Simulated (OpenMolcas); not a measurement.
# Run report: Co³⁺, multiconfigurational calculation

Co³⁺, among 6 point charges of −2 e at 2.22 Å, octahedron (Oh), whose field is part of the energies. Computed at this level: state-averaged SS-CASPT2, IPEA shift 0.25, imaginary shift 0.1 hartree, closed shells 3s 3p correlated, active space 6 electrons in the shell 3d, basis ANO-RCC-VDZP, DKH2 scalar Hamiltonian, spin-orbit coupling by RASSI with atomic mean-field integrals (OpenMolcas).

**The program's output (extracts)**
```
--- CASPT2 ---
Orbital specifications:
      -----------------------

      Symmetry species                           1   2
                                                ag  au
      Frozen orbitals                            2   3
      Inactive orbitals                          1   3
      Active orbitals                            5   0
      Secondary orbitals                         7  13
      Deleted orbitals                           0   0
      Number of basis functions                 15  19
Type of calculation                        SS-CASPT2
      Fock operator                              state-specific
      IPEA shift                                 0.25
      Real shift                                 0.00
      Imaginary shift                            0.10
      The input orbitals will be transformed to quasi-canonical
Reference energy:       -1398.4311730500
      E2 (Non-variational):      -0.3086493262
      Shift correction:          -0.0000810389
      E2 (Variational):          -0.3087303651
      Total energy:           -1398.7399034151
      Residual norm:              0.0000001166
      Reference weight:           0.95702
      Contributions to the CASPT2 correlation energy
      Active & Virtual Only:         -0.0933242686
      One Inactive Excited:          -0.1494902786
      Two Inactive Excited:          -0.0658347790
Reference energy:       -1398.4311730500
      E2 (Non-variational):      -0.3086491048
      Shift correction:          -0.0000810209
      E2 (Variational):          -0.3087301257
      Total energy:           -1398.7399031757
      Residual norm:              0.0000001168
      Reference weight:           0.95703
      Contributions to the CASPT2 correlation energy
      Active & Virtual Only:         -0.0933241252
      One Inactive Excited:          -0.1494901936
      Two Inactive Excited:          -0.0658347860
::    CASPT2 Root  1     Total energy:  -1398.73990342
::    CASPT2 Root  2     Total energy:  -1398.73990318
::    CASPT2 Root  3     Total energy:  -1398.73990274
::    CASPT2 Root  4     Total energy:  -1398.72731490
::    CASPT2 Root  5     Total energy:  -1398.72731570
--- CASPT2 ---
Orbital specifications:
      -----------------------

      Symmetry species                           1   2
                                                ag  au
      Frozen orbitals                            2   3
      Inactive orbitals                          1   3
      Active orbitals                            5   0
      Secondary orbitals                         7  13
      Deleted orbitals                           0   0
      Number of basis functions                 15  19
Type of calculation                        SS-CASPT2
      Fock operator                              state-specific
      IPEA shift                                 0.25
      Real shift                                 0.00
      Imaginary shift                            0.10
      The input orbitals will be transformed to quasi-canonical
Reference energy:       -1398.3172987514
      E2 (Non-variational):      -0.3137739940
      Shift correction:          -0.0000807499
      E2 (Variational):          -0.3138547439
      Total energy:           -1398.6311534952
      Residual norm:              0.0000002998
      Reference weight:           0.95639
      Contributions to the CASPT2 correlation energy
      Active & Virtual Only:         -0.0933394705
      One Inactive Excited:          -0.1586416108
      Two Inactive Excited:          -0.0617929127
Reference energy:       -1398.3172987514
      E2 (Non-variational):      -0.3139772517
      Shift correction:          -0.0000808491
      E2 (Variational):          -0.3140581008
      Total energy:           -1398.6313568522
      Residual norm:              0.0000002794
      Reference weight:           0.95633
      Contributions to the CASPT2 correlation energy
      Active & Virtual Only:         -0.0933984824
      One Inactive Excited:          -0.1587869439
      Two Inactive Excited:          -0.0617918254
::    CASPT2 Root  1     Total energy:  -1398.63115350
::    CASPT2 Root  2     Total energy:  -1398.63135685
::    CASPT2 Root  3     Total energy:  -1398.63128935
::    CASPT2 Root  4     Total energy:  -1398.62702617
::    CASPT2 Root  5     Total energy:  -1398.62686595
::    CASPT2 Root  6     Total energy:  -1398.62727572
::    CASPT2 Root  7     Total energy:  -1398.62531151
::    CASPT2 Root  8     Total energy:  -1398.62500250
::    CASPT2 Root  9     Total energy:  -1398.62507761
::    CASPT2 Root 10     Total energy:  -1398.62023121
::    CASPT2 Root 11     Total energy:  -1398.62021313
::    CASPT2 Root 12     Total energy:  -1398.62696086
::    CASPT2 Root 13     Total energy:  -1398.62682626
::    CASPT2 Root 14     Total energy:  -1398.62689481
::    CASPT2 Root 15     Total energy:  -1398.61603463
::    CASPT2 Root 16     Total energy:  -1398.61605622
::    CASPT2 Root 17     Total energy:  -1398.61603048
::    CASPT2 Root 18     Total energy:  -1398.61123330
::    CASPT2 Root 19     Total energy:  -1398.61243842
::    CASPT2 Root 20     Total energy:  -1398.61151477
::    CASPT2 Root 21     Total energy:  -1398.61345163
::    CASPT2 Root 22     Total energy:  -1398.60417467
::    CASPT2 Root 23     Total energy:  -1398.60420682
::    CASPT2 Root 24     Total energy:  -1398.60417158
::    CASPT2 Root 25     Total energy:  -1398.59693091
::    CASPT2 Root 26     Total energy:  -1398.59668023
::    CASPT2 Root 27     Total energy:  -1398.59108030
::    CASPT2 Root 28     Total energy:  -1398.59093641
::    CASPT2 Root 29     Total energy:  -1398.59100245
::    CASPT2 Root 30     Total energy:  -1398.59180618
--- CASPT2 ---
Orbital specifications:
      -----------------------

      Symmetry species                           1   2
                                                ag  au
      Frozen orbitals                            2   3
      Inactive orbitals                          1   3
      Active orbitals                            5   0
      Secondary orbitals                         7  13
      Deleted orbitals                           0   0
      Number of basis functions                 15  19
Type of calculation                        SS-CASPT2
      Fock operator                              state-specific
      IPEA shift                                 0.25
      Real shift                                 0.00
      Imaginary shift                            0.10
      The input orbitals will be transformed to quasi-canonical
Reference energy:       -1398.2658438733
      E2 (Non-variational):      -0.3096247310
      Shift correction:          -0.0000733191
      E2 (Variational):          -0.3096980500
      Total energy:           -1398.5755419234
      Residual norm:              0.0000000856
      Reference weight:           0.95838
      Contributions to the CASPT2 correlation energy
      Active & Virtual Only:         -0.0917510028
      One Inactive Excited:          -0.1559458435
      Two Inactive Excited:          -0.0619278847
Reference energy:       -1398.2611549577
      E2 (Non-variational):      -0.3145108393
      Shift correction:          -0.0000802266
      E2 (Variational):          -0.3145910659
      Total energy:           -1398.5757460236
      Residual norm:              0.0000002075
      Reference weight:           0.95648
      Contributions to the CASPT2 correlation energy
      Active & Virtual Only:         -0.0929497125
      One Inactive Excited:          -0.1613645174
      Two Inactive Excited:          -0.0601966093
::    CASPT2 Root  1     Total energy:  -1398.57554192
::    CASPT2 Root  2     Total energy:  -1398.57574602
::    CASPT2 Root  3     Total energy:  -1398.57471443
::    CASPT2 Root  4     Total energy:  -1398.57539199
::    CASPT2 Root  5     Total energy:  -1398.57077950
::    CASPT2 Root  6     Total energy:  -1398.57089804
::    CASPT2 Root  7     Total energy:  -1398.57077353
::    CASPT2 Root  8     Total energy:  -1398.56554938
::    CASPT2 Root  9     Total energy:  -1398.56555408
::    CASPT2 Root 10     Total energy:  -1398.56355691
::    CASPT2 Root 11     Total energy:  -1398.56253025
::    CASPT2 Root 12     Total energy:  -1398.56218049
::    CASPT2 Root 13     Total energy:  -1398.56242777
::    CASPT2 Root 14     Total energy:  -1398.56791908
::    CASPT2 Root 15     Total energy:  -1398.56429291
::    CASPT2 Root 16     Total energy:  -1398.56453557
::    CASPT2 Root 17     Total energy:  -1398.56406613
::    CASPT2 Root 18     Total energy:  -1398.55937520
::    CASPT2 Root 19     Total energy:  -1398.55909756
::    CASPT2 Root 20     Total energy:  -1398.55302418
::    CASPT2 Root 21     Total energy:  -1398.55289096
::    CASPT2 Root 22     Total energy:  -1398.55298717
::    CASPT2 Root 23     Total energy:  -1398.54074951
::    CASPT2 Root 24     Total energy:  -1398.54210913
::    CASPT2 Root 25     Total energy:  -1398.54213283
::    CASPT2 Root 26     Total energy:  -1398.54209703
::    CASPT2 Root 27     Total energy:  -1398.53001306
::    CASPT2 Root 28     Total energy:  -1398.53001712
::    CASPT2 Root 29     Total energy:  -1398.49912498
::    CASPT2 Root 30     Total energy:  -1398.49576146
```

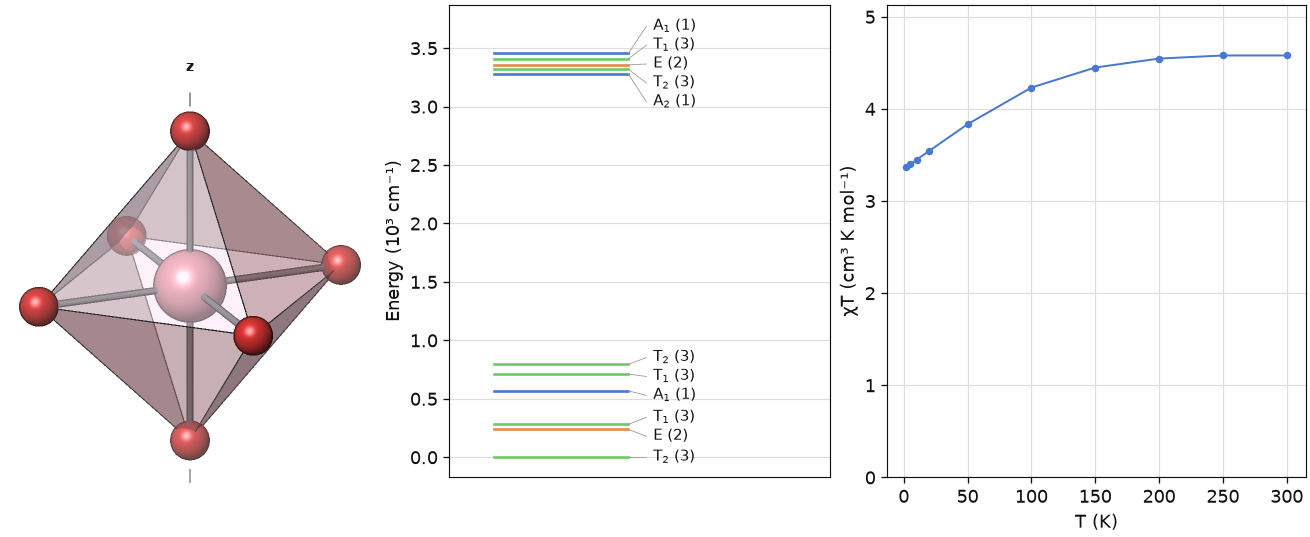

Figure 1. Co³⁺ (3d⁶) among 6 point charges of −2 e at 2.22 Å, arranged as: octahedron (Oh), with its levels and susceptibility. Labels give the representation in O, Td, D4 or D3 as the site allows (double group for half-integer spin) where it could be assigned and, in brackets, the degeneracy; spin-free states, where drawn, share the zero of the spin-orbit levels. Powder susceptibility by Van Vleck's formula. The ground level is T₂, 3-fold degenerate, 100 % from states of spin multiplicity 5. The next level lies at 238 cm⁻¹ (E). χT is 3.37 cm³ K mol⁻¹ at 2 K and 4.58 at 300 K, an effective moment of 6.05 μB.

**Input file**
```
&GATEWAY
Coord
1

Co 0.0 0.0 0.0
Basis=ANO-RCC-VDZP
Group=XYZ
NoMove
AngMom=0.0 0.0 0.0
AMFI
XField
3 Angstrom 0
2.220000 0.000000 0.000000 -2.000000
0.000000 2.220000 0.000000 -2.000000
0.000000 0.000000 2.220000 -2.000000
&SEWARD
&RASSCF
FileOrb=start.orb
Symmetry=1
Spin=5
nActEl=6 0 0
Inactive=3 6
Ras2=5 0
CIRoot=5 5 1
SDav=5
CIMx=300
Iter=120 100
PrWF=0.3
OrbListing=Nothing
MaxOrb=0
>>> COPY $Project.JobIph JOB001
&RASSCF
FileOrb=start.orb
Symmetry=1
Spin=3
nActEl=6 0 0
Inactive=3 6
Ras2=5 0
CIRoot=45 45 1
SDav=45
CIMx=300
Iter=120 100
PrWF=0.3
OrbListing=Nothing
MaxOrb=0
>>> COPY $Project.JobIph JOB002
&RASSCF
FileOrb=start.orb
Symmetry=1
Spin=1
nActEl=6 0 0
Inactive=3 6
Ras2=5 0
CIRoot=50 50 1
SDav=50
CIMx=300
Iter=120 100
PrWF=0.3
OrbListing=Nothing
MaxOrb=0
>>> COPY $Project.JobIph JOB003
&RASSI
NrOfJobIphs=3 5 45 50
1 2 3 4 5
1 2 3 4 5 6 7 8 9 10 11 12 13 14 15 16 17 18 19 20 21 22 23 24 25 26 27
28 29 30 31 32 33 34 35 36 37 38 39 40 41 42 43 44 45
1 2 3 4 5 6 7 8 9 10 11 12 13 14 15 16 17 18 19 20 21 22 23 24 25 26 27
28 29 30 31 32 33 34 35 36 37 38 39 40 41 42 43 44 45 46 47 48 49 50
IphNames
JOB001
JOB002
JOB003
EJob
SpinOrbit
DIPRint=1.0
SOCoupling=1000.0
Subsets=2
Property=9
'ANGMOM' 1 'ANGMOM' 2 'ANGMOM' 3 'MLTPL  1' 1 'MLTPL  1' 2 'MLTPL  1' 3
'AMFI' 1 'AMFI' 2 'AMFI' 3
SOProperty=3
'ANGMOM' 1 'ANGMOM' 2 'ANGMOM' 3
>>> COPY JOB001 $Project.JobIph
&CASPT2
Multistate=5 1 2 3 4 5
NoMult
Frozen=2 3
IPEA=0.25
Imaginary=0.1
MaxIter=60
WThr=0.0 0.3 0.05
PrWF=0.5
NoMix
>>> COPY JOB002 $Project.JobIph
&CASPT2
Multistate=45 1 2 3 4 5 6 7 8 9 10 11 12 13 14 15 16 17 18 19 20 21 22
23 24 25 26 27 28 29 30 31 32 33 34 35 36 37 38 39 40 41 42 43 44 45
NoMult
Frozen=2 3
IPEA=0.25
Imaginary=0.1
MaxIter=60
WThr=0.0 0.3 0.05
PrWF=0.5
NoMix
>>> COPY JOB003 $Project.JobIph
&CASPT2
Multistate=50 1 2 3 4 5 6 7 8 9 10 11 12 13 14 15 16 17 18 19 20 21 22
23 24 25 26 27 28 29 30 31 32 33 34 35 36 37 38 39 40 41 42 43 44 45 46
47 48 49 50
NoMult
Frozen=2 3
IPEA=0.25
Imaginary=0.1
MaxIter=60
WThr=0.0 0.3 0.05
PrWF=0.5
NoMix
```

The file start.orb holds starting orbitals from an earlier step. A driver script formed the levels outside the program, from RASSI's spin-orbit matrix and the CASPT2 energies (for multi-state variants, the effective Hamiltonian), averaged over the components of each term or state. The log and the time are those of the CASPT2 step.

Launched with:
```bash
OMP_NUM_THREADS=1 MOLCAS_MEM=1689 MOLCAS_PROJECT=a pymolcas a.inp > a.log  # once for each step of the input, in one work folder
```

**Key numbers**

| quantity | value |
| --- | --- |
| outcome | converged; degenerate states are split by up to 264 cm⁻¹ |
| energy of the lowest spin-free term | −1398.73990 hartree |
| energy of the lowest spin-orbit level | −1398.74240 hartree |
| CASPT2 correlation energy | −0.3087 hartree |
| largest spread among components of a term | 264.5 cm⁻¹ |
| lowest reference weight | 0.947 |
| hardware | 1 thread of Arm Neoverse V2, 24 GiB of memory available, shared host |
| wall time | 5.5 s |
| peak memory | 0.35 GiB |

**Notes**

The components of ³T1, which symmetry makes degenerate, are split by 264 cm⁻¹ in CASPT2, and those of 14 more by over 50 cm⁻¹. This is an artefact; the levels of such states rest on averages and are uncertain by about as much. Caveats: point charges lack covalency, field too small at true ligand charges; small active space favours high spin, ground spin may be wrong.
